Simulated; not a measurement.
# Atoms in Na₂Te

Na₂Te (space group Fm3̄m, No. 225); a = 7.237 Å. This is the relaxed structure, by r²SCAN with rVV10 dispersion.

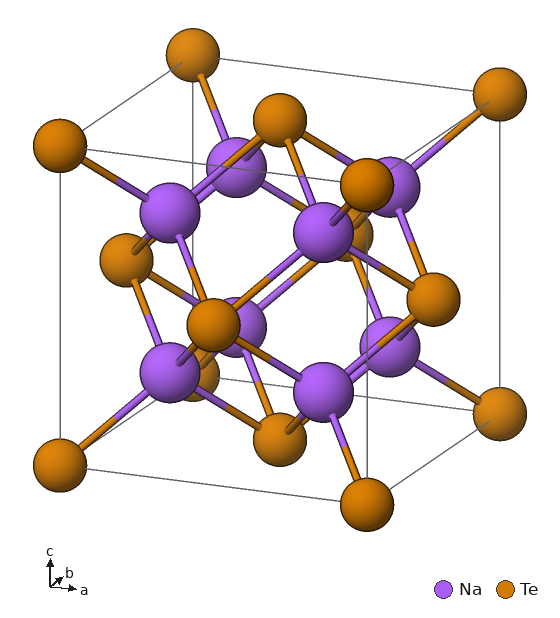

The picture shows more atoms than one cell owns: a corner is shared by eight cells, an edge by four and a face by two. That gives:

| element | place | drawn | share of each | atoms |
| --- | --- | --- | --- | --- |
| Na | inside | 8 | 1 | 8 |
| Te | at a corner | 8 | 1/8 | 1 |
| Te | on a face | 6 | 1/2 | 3 |

So the cell holds 8 Na and 4 Te, which is four formula units of Na₂Te.

Its volume is 379.05 Å³ and the atoms in it weigh 694.32 u, so the density is 694.32 × 1.6605 / 379.05 = 3.04 g/cm³.

Cost of the run (cell relaxation, r2SCAN+rVV10, Na2Te, 3 atoms, k-mesh 6×6×6, cutoff 500 eV): 12 s of wall time on 4 threads of Arm Neoverse V1, shared host.
